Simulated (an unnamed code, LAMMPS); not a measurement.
## Gaps and forces of 47In2O3-53ZnO (mol %) with crystalline order left by the classical run (65 atoms) up the ladder of functionals

What does exact exchange change in 47In2O3-53ZnO (mol %) with crystalline order left by the classical run (65 atoms)?

Method: Kohn-Sham DFT, PBE, PAW (set soft_2), plane waves, in the unnamed code.

**1. The structure**

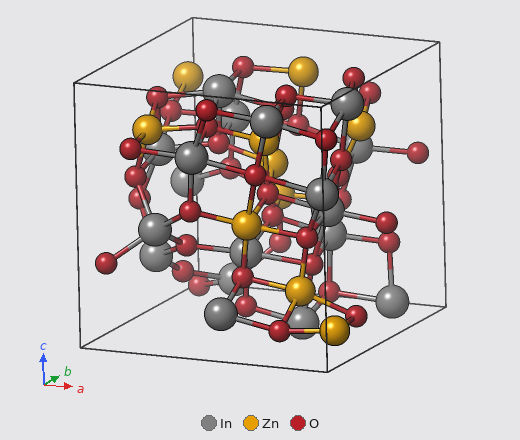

The starting structure, seen slightly off an axis (indium grey, zinc orange, oxygen red). Some periodic images of atoms are drawn too.

The cell holds 65 atoms: 18 In, 10 Zn and 37 O. Cell: a = 9.530 Å, b = 9.530 Å, c = 9.530 Å, α = 90.0°, β = 90.0°, γ = 90.0°. 65 atoms (18 Sc, 10 Zn, 37 O) placed at random at 4.13 g/cm³, melted at 5000 K for 10 ps at fixed volume with the Morse and Coulomb pair potential with partial charges (Pedone, Malavasi, Menziani, Cormack and Segre, J. Phys. Chem. B 110, 11780 (2006)). Quenched from 5000 K to 300 K at 30 K/ps and fixed volume, held 10 ps at zero pressure, then minimised at fixed cell. Then Sc was replaced by In and the cell scaled by 1.027 (the potential has no terms for the new elements, so the cell is a start for a DFT relaxation).

What the set-up can't give: The quench rate of 30 K/ps far exceeds what a furnace or splat quench reaches, so expect more defects and frozen-in strain than in a real sample. The starting topology of bonds comes from the classical model, and needn't be the one that DFT or experiment would give. The Brillouin zone is sampled at Γ only, in a cell whose shortest periodic width is 10 Å.

**2. Making the structure**

A classical potential supplies the starting structure, since it reaches far longer times than DFT.

This step: classical MD, Morse and Coulomb pair potential with partial charges (Pedone, Malavasi, Menziani, Cormack and Segre, J. Phys. Chem. B 110, 11780 (2006)) (LAMMPS 22 Jul 2025 - Update 4).

Contents of in.lmp:

```
# melt-quench of Sc18Zn10O37
units metal
atom_style charge
boundary p p p
region box block 0 9.3798 0 9.3798 0 9.3798
create_box 3 box
mass 1 44.9559   # Sc
mass 2 65.3800   # Zn
mass 3 15.9990   # O
create_atoms 1 random 18 57950 NULL overlap 1.5 maxtry 2000
create_atoms 2 random 10 57957 NULL overlap 1.5 maxtry 2000
create_atoms 3 random 37 57964 NULL overlap 1.5 maxtry 2000
pair_style hybrid/overlay pedone 5.5 coul/long 8.0
pair_coeff * * coul/long
pair_coeff 1 3 pedone 0.000333 3.144445 3.200000 2.6   # Sc-O
pair_coeff 2 3 pedone 0.001221 3.150679 2.851850 1   # Zn-O
pair_coeff 3 3 pedone 0.042395 1.379316 3.618701 22   # O-O
set type 1 charge 1.8
set type 2 charge 1.2
set type 3 charge -1.2
kspace_style pppm 1.0e-4
neigh_modify delay 0 every 1 check yes
thermo_style custom step time temp pe press density
thermo_modify norm yes
timestep 0.002
thermo 100
min_style cg
minimize 1e-4 1e-4 200 2000
reset_timestep 0
velocity all create 5000 57951 mom yes dist gaussian
fix lim all nve/limit 0.05
fix lan all langevin 5000 5000 0.2 57952 zero yes
thermo 500
run 1000 post no
# [... 10 lines left out ...]
thermo 1666
fix md all npt temp 300 300 0.2 iso 0 0 2
run 5000 post no
unfix md
thermo 100
min_style cg
minimize 0 1e-3 2000 20000
write_dump all custom glass.dump id type xs ys zs modify sort id
```

On the command line:

```console
$ lmp -in in.lmp -log none -nocite
```

Numbers of over 12 decimals in the logs are rounded to 6 here.

What it wrote:

```text
LAMMPS (22 Jul 2025 - Update 4)
Created orthogonal box = (0 0 0) to (9.3798 9.3798 9.3798)
Created 18 atoms
Created 10 atoms
Created 37 atoms
PPPM initialization ...
  G vector (1/distance) = 0.37947438
  grid = 10 10 10
  estimated relative force accuracy = 5.4087089e-05
   Step          Time           Temp          PotEng         Press         Density
         0   0              0             -0.044496654    1081305.7      4.1349822
        77   0.154          0             -10.212038      7750.7412      4.1349822
Minimization stats:
  Stopping criterion = energy tolerance
  Energy initial, next-to-last, final =
    -0.0444966536044065  -10.2112724798163  -10.2120380724442
  Force two-norm initial, final = 210.27689 1.708546
  Iterations, force evaluations = 77 102
   Step          Time           Temp          PotEng         Press         Density
[... 12 lines left out ...]
[... 1 line left out ...]
   Step          Time           Temp          PotEng         Press         Density
[... 12 lines left out ...]
   Step          Time           Temp          PotEng         Press         Density
[... 3 lines left out ...]
     88298   176.596        321.98089     -10.333121     -13892.039      4.2451895
     89333   178.666        274.49265     -10.318707      6569.3715      4.2707629
   Step          Time           Temp          PotEng         Press         Density
     89333   178.666        274.49265     -10.318698      6576.3031      4.2707629
     89347   178.694        274.49265     -10.363354     -5859.6024      4.2707629
Minimization stats:
  Stopping criterion = linesearch alpha is zero
  Energy initial, next-to-last, final =
     -10.3186984986698  -10.3633537960281  -10.3633537960281
  Force two-norm initial, final = 9.4139745 0.20000148
  Iterations, force evaluations = 14 61
```

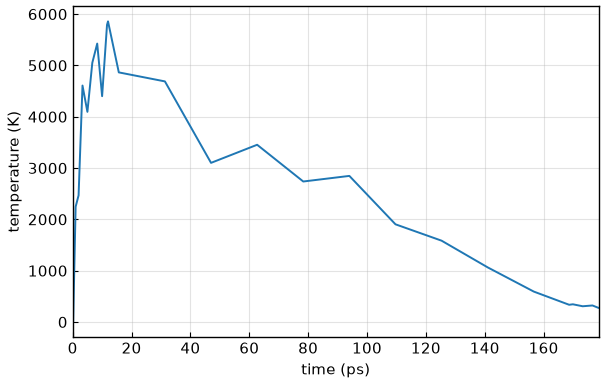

Temperature, plotted against time.

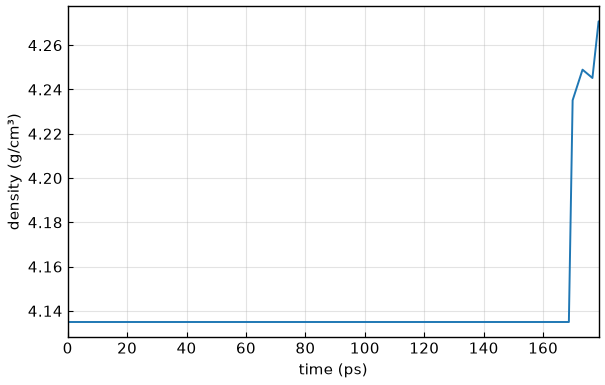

Density, plotted against time.

**3. Plane-wave single point**

The first run fixes the reference, at a cutoff of 420 eV.

Contents of input.yaml:

```yaml
crystal:
  lattice:
    - [9.52987, 0.0, 0.0]
    - [0.0, 9.52987, 0.0]
    - [0.0, 0.0, 9.52987]
  atoms:
    - { symbol: In, position: [0.25902, 0.79016, 0.70138] }
    - { symbol: In, position: [0.43525, 0.07116, 0.73984] }
    - { symbol: In, position: [0.02071, 0.88105, 0.41647] }
    - { symbol: In, position: [0.69807, 0.90584, 0.59994] }
    - { symbol: In, position: [0.89906, 0.76146, 0.06967] }
    - { symbol: In, position: [0.46603, 0.44331, 0.29485] }
    - { symbol: In, position: [0.73354, 0.09162, 0.89858] }
    - { symbol: In, position: [0.55911, 0.02964, 0.17171] }
    - { symbol: In, position: [0.78563, 0.4774, 0.47441] }
    - { symbol: In, position: [0.09424, 0.49933, 0.63604] }
    - { symbol: In, position: [0.66901, 0.72936, 0.31152] }
    - { symbol: In, position: [0.34338, 0.50274, 0.87689] }
    - { symbol: In, position: [0.64699, 0.52673, 0.02486] }
    - { symbol: In, position: [0.2249, 0.18333, 0.42175] }
    - { symbol: In, position: [0.89945, 0.19852, 0.61354] }
    - { symbol: In, position: [0.22772, 0.82914, 0.07586] }
    - { symbol: In, position: [0.08582, 0.47371, 0.24099] }
    - { symbol: In, position: [0.92399, 0.37714, 0.91287] }
    - { symbol: Zn, position: [0.98463, 0.10083, 0.13081] }
    - { symbol: Zn, position: [0.50357, 0.60619, 0.59486] }
    - { symbol: Zn, position: [0.18707, 0.22022, 0.78639] }
    - { symbol: Zn, position: [0.83365, 0.66302, 0.75106] }
    - { symbol: Zn, position: [0.5909, 0.3587, 0.74794] }
    - { symbol: Zn, position: [0.00497, 0.93973, 0.7925] }
    - { symbol: Zn, position: [0.40266, 0.86438, 0.40432] }
    - { symbol: Zn, position: [0.5433, 0.79655, 0.89565] }
    - { symbol: Zn, position: [0.76536, 0.2721, 0.21834] }
    - { symbol: Zn, position: [0.59107, 0.1981, 0.46878] }
    - { symbol: O, position: [0.91112, 0.97929, 0.5786] }
    - { symbol: O, position: [0.87526, 0.79468, 0.28406] }
    - { symbol: O, position: [0.96486, 0.3235, 0.12901] }
    - { symbol: O, position: [0.10101, 0.66166, 0.13586] }
    - { symbol: O, position: [0.2599, 0.37116, 0.31976] }
    - { symbol: O, position: [0.80481, 0.25816, 0.42694] }
    - { symbol: O, position: [0.13304, 0.41839, 0.85524] }
    - { symbol: O, position: [0.52848, 0.01544, 0.94126] }
    - { symbol: O, position: [0.70439, 0.32022, 0.93706] }
    - { symbol: O, position: [0.3964, 0.28376, 0.80204] }
    - { symbol: O, position: [0.61454, 0.93399, 0.38695] }
    - { symbol: O, position: [0.30267, 0.57225, 0.66014] }
    - { symbol: O, position: [0.7292, 0.68574, 0.54809] }
    - { symbol: O, position: [0.66438, 0.12873, 0.6815] }
    - { symbol: O, position: [0.77527, 0.87152, 0.81882] }
    - { symbol: O, position: [0.47296, 0.65551, 0.38064] }
    - { symbol: O, position: [0.86945, 0.42585, 0.68498] }
    - { symbol: O, position: [0.22065, 0.00589, 0.76986] }
    - { symbol: O, position: [0.85142, 0.58293, 0.95288] }
    - { symbol: O, position: [0.43799, 0.48813, 0.07829] }
    - { symbol: O, position: [0.04119, 0.71715, 0.72198] }
    - { symbol: O, position: [0.64966, 0.75042, 0.08699] }
    - { symbol: O, position: [0.40194, 0.11664, 0.52379] }
    - { symbol: O, position: [0.36742, 0.92926, 0.20507] }
    - { symbol: O, position: [0.70295, 0.5045, 0.25566] }
    - { symbol: O, position: [0.56883, 0.5679, 0.81412] }
    - { symbol: O, position: [0.21676, 0.83922, 0.49167] }
    - { symbol: O, position: [0.08154, 0.06423, 0.3111] }
    - { symbol: O, position: [0.48845, 0.85471, 0.67645] }
    - { symbol: O, position: [0.99873, 0.52533, 0.43504] }
    - { symbol: O, position: [0.77243, 0.07711, 0.11604] }
    - { symbol: O, position: [0.55136, 0.23444, 0.25986] }
    - { symbol: O, position: [0.03667, 0.92463, 0.01273] }
    - { symbol: O, position: [0.11044, 0.26692, 0.59087] }
    - { symbol: O, position: [0.57662, 0.40945, 0.53471] }
    - { symbol: O, position: [0.93934, 0.16166, 0.83247] }
    - { symbol: O, position: [0.32984, 0.73575, 0.90901] }
kpoints:
  mp_grid: { grid: [1, 1, 1] }
hamiltonian:
  xc: pbe
scf:
  occupations: { method: fermi_dirac, width: 0.025 }
output:
  forces: true
  stress: true
  populations: true
  dos:
    method: { smearing: { sigma: 0.08 } }
    de: 0.1
    projected: { site_lists: { In: [In], O: [O], Zn: [Zn] } }
  eigenvalues: true
  write_density: true
  write_potential: true
  volumetric_format: npy
```

On the command line:

```console
$ dft run input.yaml --threads 4 --pin off --max-ram 8192MiB --backend cpu --events-out ev --progress --plain --runs-dir out
```

What it wrote:

```text
Engine: dft, aarch64-unknown-linux-gnu
Pseudopotentials: kind: paw
Pseudopotential: In, paw, valence charge 13, recommended cutoff 420 eV (normal), In.paw
Pseudopotential: Zn, paw, valence charge 12, recommended cutoff 420 eV (normal), Zn.paw
Pseudopotential: O, paw, valence charge 6, recommended cutoff 420 eV (normal), O.paw
[... 5 lines on functional and potentials left out ...]
Crystal: 65 atoms, lattice volume = 865.488 Å³
Basis set: ecut = 420 eV, 16879 PW (Γ), exchange–correlation on 128×128×128 points (8 copies of the dense FFT grid, shifted against one another)
Bands: 353, of which v1, the nominal top of the filled ones, is band 288 counted from 1 (287 counted from 0)
Symmetry: 1 space group operations
Space group: P1 (ITA 1), of the structure as read, at distance tolerance 9.5e-5 Å
k-points: 1
[... 7 lines on functional and potentials left out ...]
Initial density: superposition of atomic densities (neutral atoms: chi_scale 0, normalization atom), corrected by the library's trained network
Initial wavefunctions: pseudopotential atomic-orbital guess
Functional: x = pbe(κ = 0.804, μ = 0.219515), c = pbe(β = 0.066725)
SCF iter   1: F=—  HF=-154942.096444 eV  |F-HF|=—  |Δ(HF+E_count)|=         —  Δρ=2.45e-3  dr2=5.99e-2  ethr=1.77e-3  ⟨swp⟩=6.0  Hψ=1368  notcnv=0  defer=7
preconditioner: auto → Resta (q_TF=auto, 2.549 Å⁻¹)  ε∞=5.2  [insulator: Δε(μ)=0.667 eV  Ē_g=14.767 eV  σ=0.025 eV  W_gap=1.00  n_scr=250 (ndim 8)  ℏωp=30.3 eV  f_vac=0.075  D(μ)=0.00/eV (n_scr^D=0)  ε∞_Penn≈5.2]
SCF iter   2: F=—  HF=-154942.100598 eV  |F-HF|=—  |Δ(HF+E_count)|=   4.15e-3  Δρ=1.34e-3  dr2=1.08e-2  ethr=1.04e-5  ⟨swp⟩=2.0  Hψ=701  notcnv=0  defer=58
SCF iter   3: F=—  HF=-154942.100558 eV  |F-HF|=—  |Δ(HF+E_count)|=   3.98e-5  Δρ=5.66e-4  dr2=3.89e-3  ethr=1.87e-6  ⟨swp⟩=2.0  Hψ=582  notcnv=0  defer=58
SCF iter   4: F=—  HF=-154942.100577 eV  |F-HF|=—  |Δ(HF+E_count)|=   1.86e-5  Δρ=1.76e-4  dr2=2.74e-4  ethr=6.76e-7  ⟨swp⟩=2.0  Hψ=456  notcnv=0  defer=58
SCF iter   5: F=—  HF=-154942.100590 eV  |F-HF|=—  |Δ(HF+E_count)|=   1.31e-5  Δρ=9.93e-5  dr2=8.13e-5  ethr=4.76e-8  ⟨swp⟩=2.0  Hψ=577  notcnv=0  defer=58
SCF iter   6: F=—  HF=-154942.102118 eV  |F-HF|=—  |Δ(HF+E_count)|=   1.53e-3  Δρ=2.93e-5  dr2=8.10e-6  ethr=1.41e-8  ⟨swp⟩=2.0  Hψ=580  notcnv=0  defer=58
SCF iter   7: F=—  HF=-154942.102122 eV  |F-HF|=—  |Δ(HF+E_count)|=   4.04e-6  Δρ=1.90e-5  dr2=2.97e-6  ethr=1.41e-9  ⟨swp⟩=2.0  Hψ=583  notcnv=0  defer=58
SCF iter   8: F=—  HF=-154942.102123 eV  |F-HF|=—  |Δ(HF+E_count)|=   5.87e-7  Δρ=5.92e-6  dr2=3.57e-7  ethr=5.16e-10  ⟨swp⟩=2.0  Hψ=580  notcnv=0  defer=58
SCF iter   9: F=—  HF=-154942.102123 eV  |F-HF|=—  |Δ(HF+E_count)|=   2.56e-7  Δρ=3.53e-6  dr2=1.10e-7  ethr=1.74e-11  ⟨swp⟩=15.0  Hψ=2898  notcnv=0
SCF iter  10: F=-154942.102123 eV  HF=-154942.102123 eV  |F-HF|=2.62e-9  |Δ(HF+E_count)|=   3.43e-8  Δρ=1.52e-6  dr2=2.16e-8  ethr=1.74e-11  ⟨swp⟩=8.0  Hψ=2126  notcnv=0
SCF 1 converged in 10 iterations: F = -154942.102123 eV  dr2 = 2.16e-8
  greatest PAW one-centre occupation: 0.992 electrons in one spin orbital (limit 2), on the Zn atom at site 27 (counted from 0), in its partial waves of l = 2
SCF converged after 10 iterations
Free energy (F): -154942.102123 eV
Harris-Foulkes:  -154942.102123 eV  (|F-HF|=2.62e-9)
Internal energy: -154942.102119 eV  (E = F + TS)
E sigma→0 (E₀):  -154942.102121 eV
Entropy (-TS):   -0.000004 eV (-0.000 meV/atom)
Fermi energy:    7.972274 eV
--- Per-component energies (eV) ---
  E_band       = -60.745034
  E_kinetic    = 12181.606796
  E_local      = -53308.026589  (includes V_loc(G=0)·N_el)
  E_nonlocal   = 14667.044434
  E_hartree    = 21569.131167
  E_xc         = -7928.660407
  E_vxc        = -5735.737896  (∫ρ·V_xc dr)
  E_paw        = -99076.882119  (= ΣΔE_a)
  E_vpaw       = -11003.976122  (= ΣTr[D̂ρ^β])
  E_aug_tail   = 0.085967  (compensation charges beyond the density's cutoff)
  E_ewald      = -43046.401368
  E_smearing   = -0.000004  (= −TS)
  E_closure    = 0.000000  (closes the sum)
  Σ components = -154942.102123   (vs F -154942.102123, Δ=0.00e0)
--- Forces (eV/Å), atoms counted from 1 ---
  atom   1  In    -0.48769846     0.14417817    -0.20903444
  atom   2  In    -0.06123511     0.16232244     0.03583295
  atom   3  In     0.15151053    -0.45235655     0.04748758
  atom   4  In     0.08172759     0.02242852     0.12746811
  atom   5  In    -0.42867203    -0.13073498     0.09268413
  atom   6  In     0.03195107     0.25155130    -0.16036999
  atom   7  In    -0.11432746    -0.10230648    -0.03866932
  atom   8  In    -0.44277064    -0.19074345    -0.18780128
  atom   9  In     0.22321280    -0.10376044    -0.02200936
  atom  10  In    -0.26618660     0.17109597    -0.48763319
  atom  11  In     0.00747468    -0.11277546    -0.15198612
  atom  12  In     0.12267201    -0.16906268     0.57890969
  atom  13  In    -0.32771030    -0.10508220     0.27861136
  atom  14  In     0.20641911    -0.34663356     0.15399704
[...]
atom  64  O      0.61019366    -0.60395115     0.15987340
  atom  65  O      0.41265431     0.03986251     0.13119276
  max |Σ_I F_I| component: 4.15e-5 eV/Å
--- Stress (GPa, compression-positive) ---
        2.658390      -2.572328      -2.807009
       -2.572328       1.202535      -2.336440
       -2.807009      -2.336440       1.542691
  P = ⅓ Tr σ = 1.8012 GPa (18.012 kbar)
--- Band table (eV) ---
  k-point 0: bands = ["-10.3206", "-10.0415", "-10.0226", "-9.8756", [... 337 levels ...], "16.9382", "17.0797", "17.1037", "17.1908", "17.2878", "17.3273", "17.3629", "17.4255", "17.4492", "17.5820", "17.6216", "17.6433"]
--- Löwdin populations: 65 sites ---
  site symbol       q [e]
     0     In     11.9477
     1     In     11.9651
     2     In     11.8168
[...]
64      O      6.8210
  spilling = 0.004887 (of n_electrons = 576.000000)
```

Run time: 16 s. Hardware: 4 threads of Arm Neoverse V2, shared host; peak memory 1.2 GiB.

The column dr2 measures how far the density is from self-consistency, as an energy; F and HF (Harris–Foulkes) agree once it is small.

The run gave:

```
free energy                                      : -154942.1021 eV
free energy per atom                             : -2383.7246 eV/atom
SCF cycles                                       : 10
pressure                                         : 1.801 GPa
r.m.s. force component                           : 0.2962 eV/Å
longest force                                    : 1.026 eV/Å
Fermi energy                                     : 7.972 eV
gap (highest filled to lowest empty level) : 0.6564 eV
spilling of the projection                       : 0.004887
```

The r.m.s. force component of 0.30 eV/Å and the pressure of 1.8 GPa set the scale for the differences below.

(Continued in part 2 of 4.)

[Logs are printed without paths, hosts, clocks, repeated set-up lines and the standing remarks that a program may print on its own settings, such as how far it seeks lower states.]

[Hosts, paths, dates, database ids (printed as entryN), source tags and the programs' standing remarks are cut or masked in the printed files.]
